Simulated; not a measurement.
# H_O (0) in a 96-atom cell of SiO2 (P4_2/mnm)

Aim: the structure, spin and electronic states of H_O in SiO2 (P4_2/mnm) with charge 0. The model is a cell of 96 host atoms with 1 O taken out and 1 H put in.

Method: plane-wave PAW DFT, r2SCAN; relaxation and single points of a defect supercell.

## Step 1: Starting point

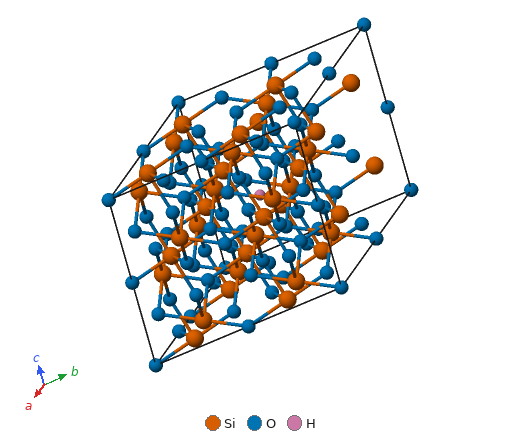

The starting structure, seen slightly off an axis (silicon orange, oxygen blue, hydrogen pink). Bonds to atoms that aren't drawn are left out. Some periodic images of atoms are drawn too.

The cell holds 96 atoms: 32 Si, 63 O and 1 H. Cell: a = 9.926 Å, b = 9.926 Å, c = 11.836 Å, α = 53.4°, β = 53.4°, γ = 73.2°. It derives from SiO2 (space group P4_2/mnm). Nearest the centre at fractional (0.528, 0.722, 0.375): H81 at 0.00 Å, Si74 at 1.76 Å, Si85 at 1.76 Å, Si28 at 1.81 Å, O83 at 2.30 Å, O44 at 2.53 Å, O53 at 2.53 Å, O30 at 2.53 Å.

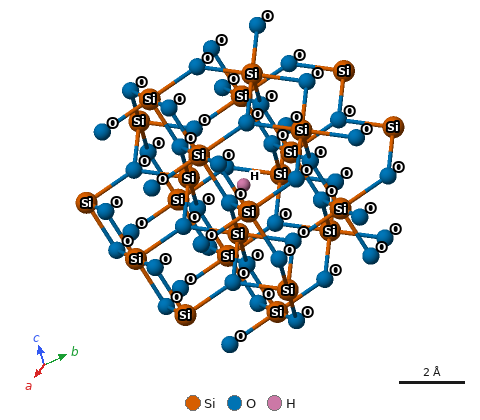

The atoms within 5 Å of the centre.

The host's dielectric constants go in as inputs: (3.41, 3.41, 3.58) for the electrons alone, (11.60, 11.60, 9.01) with the ions, computed on the host (DFPT, PBEsol, on the r2SCAN cell), and a cell off the functional's own equilibrium shifts the ionic part.

The cell's shortest repeat is 9.9 Å.

The run is spin-polarised, with the moment locked to 1 μB.

## Step 2: Relaxation, r2SCAN

Random displacements of about 0.05 Å break the site symmetry at the start, so that the relaxation can reach a distorted minimum if there is one. Forces are taken at one point at (¼, ¼, ¼). The electron count is odd, so at least one spin is unpaired; this run locks the moment at 1 μB.

q0_M1.relax/input.yaml

```yaml
crystal:
  lattice:
    - [0.0, 4.18479536, 2.66840475]
    - [4.18479536, 0.0, 2.66840475]
    - [4.18479536, 4.18479536, 0.0]
  atoms:
    - { symbol: Si, position: [0.0, 0.0, 0.0] }
    - { symbol: Si, position: [0.5, 0.5, 0.5] }
    - { symbol: Si, position: [0.25, 0.25, 0.25] }
    - { symbol: Si, position: [0.75, 0.75, 0.75] }
    - { symbol: O, position: [0.0, 0.0, 0.30610335] }
    - { symbol: O, position: [0.5, 0.5, 0.80610335] }
    - { symbol: O, position: [0.0, 0.0, 0.69389665] }
    - { symbol: O, position: [0.5, 0.5, 0.19389665] }
    - { symbol: O, position: [0.05610335, 0.44389665, 0.75] }
    - { symbol: O, position: [0.55610335, 0.94389665, 0.25] }
    - { symbol: O, position: [0.44389665, 0.05610335, 0.75] }
    - { symbol: O, position: [0.94389665, 0.55610335, 0.25] }
  supercell: [2, 2, 2]
  defects: [{ substitution: { at: 80, symbol: H } }]
basis:
  ecutwfc: 500
  xc_grid: 2
hamiltonian:
  xc: r2scan
  pseudopotentials: { kind: paw, paw: { folder: soft_1 } }
kpoints:
  mp_grid: { grid: [1, 1, 1], shift: [0.25, 0.25, 0.25] }
magnetization:
  spin_polarized: true
  initial_magnetization: 1
  spin_locking: { lock_magnetization: hard }
scf:
  occupations: { method: fixed }
  max_iter: 60
output:
  forces: true
  charged_corrections: { epsilon: [3.41, 3.41, 3.58], static_epsilon: [11.6, 11.6, 9.01] }
relax:
  f_tol: 0.02
  max_steps: 80
  random_displacement: { amplitude: 0.05, seed: 785 }
checkpoint:
  write: "../q0_M1.relax.run"
  compress: false
  write_wavefunctions: true
  write_every: 100000
```

The run is started by

```sh
dft run input.yaml --threads 8 --pin off --max-ram 22609MiB --backend cpu --events-out ev --progress --plain --runs-dir out
```

Numbers of over 12 decimals in the logs are rounded to 6 here.

Log:

```text
[... repeated set-up lines and file paths are left out, and long positions are rounded to six places ...]
Warning: This run holds its total moment fixed (magnetization.spin_locking.lock_magnetization: hard) and mixes its density by anderson or broyden (scf.mixing.algorithm, typed or taken by auto). [...]
Engine: dft, aarch64-unknown-linux-gnu
Pseudopotentials: kind: paw
Pseudopotential: Si, paw, valence charge 4, recommended cutoff 500 eV (meta_gga), soft_1/Si.paw
Pseudopotential: O, paw, valence charge 6, recommended cutoff 500 eV (meta_gga), soft_1/O.paw
Pseudopotential: H, paw, valence charge 1, recommended cutoff 500 eV (meta_gga), soft_1/H.paw
Functional definition: r2SCAN
  parameter k0 = 0.174
  parameter k1 = 0.065
  parameter a1 = 4.9479
  exchange = r2scan_x(k0 = k0, k1 = k1, a1 = a1)
  correlation = r2scan_c
Crystal: 96 atoms, lattice volume = 747.688 Å³
Basis set: ecut = 500 eV, 18959 PW (Γ), exchange–correlation on 150×150×180 points (8 copies of the dense FFT grid, shifted against one another)
Bands: 350, of which v1, the nominal top of the filled ones, is band 254 counted from 1 (253 counted from 0)
Symmetry: 1 space group operations
k-points: 1
Non-local potential: Si, projectors of the file, l = 0: 2, l = 1: 2, l = 2: 1
Non-local potential: O, projectors of the file, l = 0: 2, l = 1: 2, l = 2: 1
Non-local potential: H, projectors of the file, l = 0: 2, l = 1: 1
PAW form: soft (Blöchl's): semilocal exchange-correlation on the pseudo side does not see the compensation charge
PAW frozen core: Si, regenerated for the run's functional (the file was generated under x = pbe(κ = 0.804, μ = 0.219515), c = pbe(β = 0.066725))
PAW frozen core: O, regenerated for the run's functional (the file was generated under x = pbe(κ = 0.804, μ = 0.219515), c = pbe(β = 0.066725))
PAW one-centre angular grid: Si, 302 points (default); XC on 160 Gauss nodes
PAW one-centre angular grid: O, 302 points (default); XC on 160 Gauss nodes
PAW one-centre angular grid: H, 302 points (default); XC on 160 Gauss nodes
Initial density: superposition of atomic densities (chi_scale 0.1, normalization cell, long waves kept (reshape's long-wave potential 0.23 eV rms))
Starting moments: Σ|m| = 1 μB on 96 of 96 sites
Initial wavefunctions: pseudopotential atomic-orbital guess
Functional: x = r2scan, c = r2scan; τ floored in thin density (d = 2e-4 eV/Å³)
SCF iter   1: F=—  HF=-56405.033078 eV  |F-HF|=—  |Δ(HF+E_count)|=         —  Δρ=7.35e-2 (↑7.31e-2 ↓7.35e-2)  dr2=1.34e2  dr2_τ=4.38e0  dr2_m=1.62e-1  M=1.000 μB ∫|m|=1.029 μB  β_m=1.20  ethr=3.10e-3  ⟨swp⟩=5.0  Hψ=2270  notcnv=0  defer=188
preconditioner: auto → Resta (q_TF=auto, 2.557 Å⁻¹)  ε∞=3.1  [insulator: Δε(μ)=0.218 eV  Ē_g=20.899 eV  n_scr=200 (ndim 8)  ℏωp=30.6 eV  f_vac=0.000  ε∞_Penn≈3.1]
spin=Collinear: Resta preconditioning applied to the charge; magnetization (m = ρ↑ − ρ↓) channel mixes plain (no charge-response kernel on spin).
SCF iter   2: F=—  HF=-56387.838637 eV  |F-HF|=—  |Δ(HF+E_count)|=    1.72e1  Δρ=4.02e-2 (↑3.98e-2 ↓4.02e-2)  dr2=4.03e1  dr2_τ=4.19e-1  dr2_m=5.09e-3  M=1.000 μB ∫|m|=1.209 μB  β_m=1.20  ethr=3.10e-3  ⟨swp⟩=3.5  Hψ=1229  notcnv=0  defer=188  κ⁻¹=1.0e0(r=1)
SCF iter   3: F=—  HF=-56386.416165 eV  |F-HF|=—  |Δ(HF+E_count)|=    1.42e0  Δρ=1.90e-2 (↑1.88e-2 ↓1.90e-2)  dr2=4.69e0  dr2_τ=9.58e-2  dr2_m=5.04e-3  M=1.000 μB ∫|m|=1.201 μB  β_m=1.20  ethr=3.10e-3  ⟨swp⟩=3.0  Hψ=1113  notcnv=0  defer=189  κ⁻¹=5.8e-2(r=2)
SCF iter   4: F=—  HF=-56387.192905 eV  |F-HF|=—  |Δ(HF+E_count)|=   7.77e-1  Δρ=1.20e-2 (↑1.20e-2 ↓1.19e-2)  dr2=1.50e0  dr2_τ=4.30e-2  dr2_m=9.30e-4  M=1.000 μB ∫|m|=1.153 μB  β_m=1.20  ethr=9.25e-4  ⟨swp⟩=2.0  Hψ=622  notcnv=0  defer=188  κ⁻¹=7.4e-3(r=3)
SCF iter   5: F=—  HF=-56387.520248 eV  |F-HF|=—  |Δ(HF+E_count)|=   3.27e-1  Δρ=1.85e-3 (↑1.85e-3 ↓1.45e-3)  dr2=5.05e-2  dr2_τ=1.06e-3  dr2_m=1.82e-3  M=1.000 μB ∫|m|=1.136 μB  β_m=1.20  ethr=2.95e-4  ⟨swp⟩=3.5  Hψ=1048  notcnv=0  defer=189  κ⁻¹=2.8e-4(r=4)
SCF iter   6: F=—  HF=-56387.530836 eV  |F-HF|=—  |Δ(HF+E_count)|=   1.06e-2  Δρ=1.64e-3 (↑1.64e-3 ↓9.77e-4)  dr2=4.93e-2  dr2_τ=4.56e-4  dr2_m=1.47e-3  M=1.000 μB ∫|m|=1.139 μB  β_m=1.20  ethr=9.96e-6  ⟨swp⟩=3.5  Hψ=902  notcnv=0  defer=189  κ⁻¹=8.2e-5(r=5)
SCF iter   7: F=—  HF=-56387.531018 eV  |F-HF|=—  |Δ(HF+E_count)|=   1.82e-4  Δρ=1.64e-3 (↑1.64e-3 ↓9.60e-4)  dr2=5.08e-2  dr2_τ=4.17e-4  dr2_m=1.43e-3  M=1.000 μB ∫|m|=1.139 μB  β_m=1.20  ethr=9.72e-6  ⟨swp⟩=2.5  Hψ=520  notcnv=0  defer=189  κ⁻¹=4.3e-7(r=6)
SCF iter   8: F=—  HF=-56387.532182 eV  |F-HF|=—  |Δ(HF+E_count)|=   1.16e-3  Δρ=1.74e-3 (↑1.74e-3 ↓9.71e-4)  dr2=5.56e-2  dr2_τ=4.52e-4  dr2_m=1.88e-3  M=1.000 μB ∫|m|=1.140 μB  β_m=1.20  ethr=9.72e-6  ⟨swp⟩=3.0  Hψ=523  notcnv=0  defer=189  κ⁻¹=4.3e-7(r=7)
SCF iter   9: F=—  HF=-56387.511296 eV  |F-HF|=—  |Δ(HF+E_count)|=   2.09e-2  Δρ=1.63e-3 (↑1.63e-3 ↓5.18e-4)  dr2=2.96e-2  dr2_τ=3.10e-4  dr2_m=5.63e-3  M=1.000 μB ∫|m|=1.158 μB  β_m=1.20  ethr=9.72e-6  ⟨swp⟩=6.0  Hψ=1416  notcnv=0  defer=189  κ⁻¹=3.0e-7(r=8)
SCF iter  10: F=—  HF=-56387.523653 eV  |F-HF|=—  |Δ(HF+E_count)|=   1.24e-2  Δρ=7.09e-4 (↑7.09e-4 ↓2.80e-4)  dr2=6.19e-3  dr2_τ=6.21e-5  dr2_m=1.07e-3  M=1.000 μB ∫|m|=1.148 μB  β_m=1.20  ethr=5.84e-6  ⟨swp⟩=5.0  Hψ=1044  notcnv=0  defer=189  κ⁻¹=7.1e-7(r=8)
SCF iter  11: F=—  HF=-56387.528411 eV  |F-HF|=—  |Δ(HF+E_count)|=   4.76e-3  Δρ=2.99e-4 (↑2.99e-4 ↓1.39e-4)  dr2=1.06e-3  dr2_τ=1.05e-5  dr2_m=2.00e-4  M=1.000 μB ∫|m|=1.146 μB  β_m=1.20  ethr=1.22e-6  ⟨swp⟩=4.0  Hψ=1261  notcnv=0  defer=189  κ⁻¹=8.3e-6(r=8)
SCF iter  12: F=—  HF=-56387.529382 eV  |F-HF|=—  |Δ(HF+E_count)|=   9.72e-4  Δρ=1.91e-4 (↑1.91e-4 ↓6.46e-5)  dr2=5.04e-4  dr2_τ=4.06e-6  dr2_m=5.38e-5  M=1.000 μB ∫|m|=1.142 μB  β_m=1.20  ethr=2.09e-7  ⟨swp⟩=4.0  Hψ=1404  notcnv=0  defer=189  κ⁻¹=1.2e-5(r=8)
SCF iter  13: F=—  HF=-56387.529490 eV  |F-HF|=—  |Δ(HF+E_count)|=   1.08e-4  Δρ=8.14e-5 (↑8.14e-5 ↓3.70e-5)  dr2=9.23e-5  dr2_τ=7.31e-7  dr2_m=9.25e-6  M=1.000 μB ∫|m|=1.140 μB  β_m=1.20  ethr=9.95e-8  ⟨swp⟩=3.0  Hψ=1071  notcnv=0  defer=189  κ⁻¹=5.0e-5(r=8)
SCF iter  14: F=—  HF=-56387.529527 eV  |F-HF|=—  |Δ(HF+E_count)|=   3.65e-5  Δρ=2.25e-5 (↑2.25e-5 ↓1.65e-5)  dr2=1.25e-5  dr2_τ=8.85e-8  dr2_m=2.19e-7  M=1.000 μB ∫|m|=1.139 μB  β_m=1.20  ethr=1.82e-8  ⟨swp⟩=3.0  Hψ=1400  notcnv=0  defer=189  κ⁻¹=1.5e-5(r=8)
SCF iter  15: F=—  HF=-56387.529527 eV  |F-HF|=—  |Δ(HF+E_count)|=   3.58e-7  Δρ=1.38e-5 (↑1.38e-5 ↓8.57e-6)  dr2=2.87e-6  dr2_τ=2.18e-8  dr2_m=2.41e-7  M=1.000 μB ∫|m|=1.139 μB  β_m=1.20  ethr=1.97e-9  ⟨swp⟩=4.0  Hψ=1665  notcnv=0  κ⁻¹=8.6e-6(r=8)
[...]
SCF iter   1: F=—  HF=-56391.341950 eV  |F-HF|=—  |Δ(HF+E_count)|=         —  Δρ=1.12e-4 (↑1.12e-4 ↓1.04e-4)  dr2=2.63e-4  dr2_τ=3.68e-4  dr2_m=3.18e-6  M=1.000 μB ∫|m|=1.106 μB  β_m=1.20  ethr=3.05e-7  ⟨swp⟩=4.5  Hψ=1369  notcnv=0  defer=189
SCF iter   2: F=—  HF=-56391.342023 eV  |F-HF|=—  |Δ(HF+E_count)|=   7.29e-5  Δρ=8.07e-5 (↑8.07e-5 ↓7.89e-5)  dr2=1.42e-4  dr2_τ=9.02e-7  dr2_m=3.80e-7  M=1.000 μB ∫|m|=1.106 μB  β_m=1.20  ethr=5.19e-8  ⟨swp⟩=2.0  Hψ=1057  notcnv=0  defer=182  κ⁻¹=1.0e0(r=1)
SCF iter   3: F=—  HF=-56391.341986 eV  |F-HF|=—  |Δ(HF+E_count)|=   3.70e-5  Δρ=3.80e-5 (↑3.79e-5 ↓3.80e-5)  dr2=3.03e-5  dr2_τ=2.89e-7  dr2_m=3.87e-8  M=1.000 μB ∫|m|=1.106 μB  β_m=1.20  ethr=2.80e-8  ⟨swp⟩=2.0  Hψ=890  notcnv=0  defer=182  κ⁻¹=1.1e-1(r=2)
SCF iter   4: F=—  HF=-56391.342692 eV  |F-HF|=—  |Δ(HF+E_count)|=   7.06e-4  Δρ=1.60e-5 (↑1.30e-5 ↓1.60e-5)  dr2=3.67e-6  dr2_τ=4.53e-8  dr2_m=8.64e-8  M=1.000 μB ∫|m|=1.106 μB  β_m=1.20  ethr=5.98e-9  ⟨swp⟩=2.5  Hψ=900  notcnv=0  defer=182  κ⁻¹=3.5e-3(r=3)
SCF iter   5: F=—  HF=-56391.342694 eV  |F-HF|=—  |Δ(HF+E_count)|=   1.66e-6  Δρ=6.20e-6 (↑6.20e-6 ↓5.59e-6)  dr2=6.77e-7  dr2_τ=1.03e-8  dr2_m=1.89e-8  M=1.000 μB ∫|m|=1.106 μB  β_m=1.20  ethr=7.25e-10  ⟨swp⟩=2.5  Hψ=950  notcnv=0  defer=182  κ⁻¹=3.5e-4(r=4)
SCF iter   6: F=—  HF=-56391.342694 eV  |F-HF|=—  |Δ(HF+E_count)|=   6.77e-8  Δρ=3.59e-6 (↑3.59e-6 ↓3.51e-6)  dr2=2.78e-7  dr2_τ=3.18e-9  dr2_m=2.00e-9  M=1.000 μB ∫|m|=1.106 μB  β_m=1.20  ethr=1.34e-10  ⟨swp⟩=2.5  Hψ=899  notcnv=0  defer=182  κ⁻¹=1.8e-4(r=5)
SCF iter   7: F=—  HF=-56391.342694 eV  |F-HF|=—  |Δ(HF+E_count)|=   8.69e-9  Δρ=1.43e-6 (↑1.43e-6 ↓1.33e-6)  dr2=2.42e-8  dr2_τ=5.62e-10  dr2_m=4.04e-9  M=1.000 μB ∫|m|=1.106 μB  β_m=1.20  ethr=1.97e-11  ⟨swp⟩=2.0  Hψ=2114  notcnv=0  κ⁻¹=4.7e-5(r=6)
SCF iter   8: F=—  HF=-56391.342694 eV  |F-HF|=—  |Δ(HF+E_count)|=   2.48e-8  Δρ=8.14e-7 (↑8.14e-7 ↓5.87e-7)  dr2=8.42e-9  dr2_τ=1.48e-10  dr2_m=1.08e-9  M=1.000 μB ∫|m|=1.106 μB  β_m=1.20  ethr=4.77e-12  ⟨swp⟩=3.5  Hψ=1596  notcnv=0  κ⁻¹=1.1e-5(r=7)
SCF iter   9: F=-56391.342694 eV  HF=-56391.342694 eV  |F-HF|=8.29e-10  |Δ(HF+E_count)|=   5.54e-9  Δρ=3.75e-7 (↑3.75e-7 ↓3.34e-7)  dr2=2.14e-9  dr2_τ=4.68e-11  dr2_m=6.99e-11  M=1.000 μB ∫|m|=1.106 μB  ethr=1.66e-12  ⟨swp⟩=3.5  Hψ=1588  notcnv=0
SCF 8 converged in 9 iterations: F = -56391.342694 eV  dr2 = 2.14e-9
relax step   8: F+E_penalty+E_count = -56391.34269398 eV  Δ(F+E_penalty+E_count) = -3.293e-4 eV  max|allowed force component| = 6.625e-3 eV/Å  Δτ_max = 0.0033 Å  (9 SCF iters, accepted)
NSCF: frozen V_eff on 1 k-points
the band table was solved once a step of the walk had ended and its energy, with any forces and stress, was formed, with the checks that follow a solve (3626 applications of the Hamiltonian). They found nothing against the state; [...]
iter 1 solved again at ethr=1.00e-12 eV; its pass at ethr=3.10e-3 eV (dr2=2.16e-9 eV) is discarded
SCF iter   1: F=—  HF=-56391.342694 eV  |F-HF|=—  |Δ(HF+E_count)|=         —  Δρ=3.75e-7 (↑3.75e-7 ↓3.34e-7)  dr2=2.14e-9  dr2_τ=4.67e-11  dr2_m=7.05e-11  M=1.000 μB ∫|m|=1.106 μB  β_m=1.20  ethr=1.00e-12  ⟨swp⟩=2.0  Hψ=2440  notcnv=0
SCF iter   2: F=-56391.342694 eV  HF=-56391.342694 eV  |F-HF|=3.86e-10  |Δ(HF+E_count)|=  7.06e-10  Δρ=2.69e-7 (↑2.69e-7 ↓2.42e-7)  dr2=1.33e-9  dr2_τ=2.38e-11  dr2_m=1.09e-11  M=1.000 μB ∫|m|=1.106 μB  ethr=1.00e-12  ⟨swp⟩=2.5  Hψ=1086  notcnv=0
SCF 9 converged in 2 iterations: F = -56391.342694 eV  dr2 = 1.33e-9
NSCF: frozen V_eff on 1 k-points
the band table was solved once a step of the walk had ended and its energy, with any forces and stress, was formed, with the checks that follow a solve (2255 applications of the Hamiltonian). They found nothing against the state; [...]
SCF converged after 2 iterations
Stability not checked: this state was not tested for a lower state beside it, because the mixer in use, unlike msr1, does not test its closes by its own steps (another_mixer; see scf.mixing.algorithm and scf.lower_state_search)
Magnetization: 1.0000 μB (254.0000 up, 253.0000 down)
Absolute magnetization: 1.1090 μB (∫|ρ↑−ρ↓|, with the PAW one-centre terms)
Spin contamination: 0.0055 ħ² per cell (⟨S²⟩ above its minimum at these occupations)
Per-site moments (μB) at R_I (Å): [(0.000110142, 0.727098), (-5.861826478429894e-6, 0.721910), (-2.1688761725219336e-7, 0.727300), [... 93 left out ...]
Free energy (F): -56391.342694 eV
Harris-Foulkes:  -56391.342694 eV  (|F-HF|=3.86e-10)
Internal energy: -56391.342694 eV  (E = F + TS)
E sigma→0 (E₀):  -56391.342694 eV
Fermi energy:    13.482012 (↑ 13.482012, ↓ 9.857777) eV
--- Per-component energies (eV) ---
  E_band       = 624.427138
  E_kinetic    = 12537.060848
  E_local      = -19437.800599  (includes V_loc(G=0)·N_el)
  E_nonlocal   = 3877.180991
  E_hartree    = 7200.036969
  E_xc         = -6289.927712
  E_vxc        = -8266.165660  (∫ρ·V_xc dr)
  E_paw        = -27034.136363  (= ΣΔE_a)
  E_vpaw       = -2977.209154  (= ΣTr[D̂ρ^β])
  E_aug_tail   = 0.019710  (compensation charges beyond the density's cutoff)
  E_vtau       = 491.267003  (kinetic-family band-sum trace: ∫τ·v_τ [+ j·A + Jᵃ·Aᵃ] dr)
  E_ewald      = -27239.318388
  E_core_change = -4.458150  (= ΣΔE_core)
  E_smearing   = -0.000000  (= −TS)
  E_closure    = -0.000000  (closes the sum)
  Σ components = -56391.342694   (vs F -56391.342694, Δ=0.00e0)
--- Forces (eV/Å), atoms counted from 1 ---
  atom   1  Si    -0.00030045    -0.00012022     0.00067447
  atom   2  Si     0.00040042    -0.00162034    -0.00060454
  [... 25 atoms left out ...]
  atom  28  Si     0.00068345     0.00033655    -0.00019616
  [... 1 atom left out ...]
  atom  30  O      0.00251739     0.00142527     0.00229113
  [... 22 atoms left out ...]
  atom  53  O      0.00135049     0.00172560     0.00048524
  [... 20 atoms left out ...]
  atom  74  Si    -0.00359754     0.00221157    -0.00518670
  [... 3 atoms left out ...]
  atom  78  O      0.00432874    -0.00066155     0.00141091
  atom  79  O     -0.00483649     0.00114531    -0.00073606
  atom  80  O      0.00000156    -0.00031333     0.00078445
  atom  81  H      0.00040401     0.00130629     0.00266085
  [... 1 atom left out ...]
  atom  83  O     -0.00063103    -0.00076533     0.00237060
  [... 1 atom left out ...]
  atom  85  Si    -0.00158747     0.00065215     0.00141340
  [... 11 atoms left out ...]
  max |Σ_I F_I| component: 7.07e-4 eV/Å
--- Band table (eV) ---
  k-point 0 ↑: bands = ["-13.4127", "-12.7236", "-12.5157", "-12.4676", [... 342 left out ...] "23.8271", "23.8464", "23.8864", "23.9343"]
  k-point 0 ↓: bands = ["-13.4063", "-12.7192", "-12.5067", "-12.4602", [... 342 left out ...] "23.8450", "23.8660", "23.9103", "23.9531"]
--- Relaxed structure (8 steps of the walk, 8 accepted, 0 SCFs on fresh bases) ---
  F+E_penalty+E_count = -56391.34269398 eV   max|allowed force component| = 6.625e-3 eV/Å
  atoms:
    - { symbol: Si, position: [-0.001219, -0.000848, 0.001180] }
    - { symbol: Si, position: [0.251093, 0.251405, 0.248891] }
    [... 25 atoms left out ...]
    - { symbol: Si, position: [0.366808, 0.882568, 0.375436] }
    [... 1 atom left out ...]
    - { symbol: O, position: [0.243532, 0.751451, 0.404675] }
    [... 22 atoms left out ...]
    - { symbol: O, position: [0.498165, 0.005637, 0.150176] }
    [... 20 atoms left out ...]
    - { symbol: Si, position: [0.753671, 0.740584, 0.253016] }
    [... 3 atoms left out ...]
    - { symbol: O, position: [0.747087, 0.748277, 0.404389] }
    - { symbol: O, position: [0.501099, 0.502451, 0.346434] }
    - { symbol: O, position: [0.747028, 0.748288, 0.100635] }
    - { symbol: H, position: [0.496986, 0.752096, 0.375548] }
    [... 1 atom left out ...]
    - { symbol: O, position: [0.730970, 0.518428, 0.375430] }
    [... 1 atom left out ...]
    - { symbol: Si, position: [0.508831, 0.495848, 0.497789] }
    [... 11 atoms left out ...]
```

Elapsed: 4.1 min, on 8 threads of Arm Neoverse V2, shared host; peak memory 4.2 GiB.

(Part 1 of 2 ends here.)

[Logs are printed without paths, hosts, clocks, repeated set-up lines and the standing remarks that a program may print on its own settings, such as how far it seeks lower states.]

[Hosts, paths, dates, database ids (printed as entryN), source tags and the programs' standing remarks are cut or masked in the printed files.]

[A defect's name tells the site on which it was built; relaxed atoms can leave that site.]

[For some hosts the program warned that the k-mesh of the response run may be too coarse for force constants and the static dielectric constant; such warnings are not shown here.]
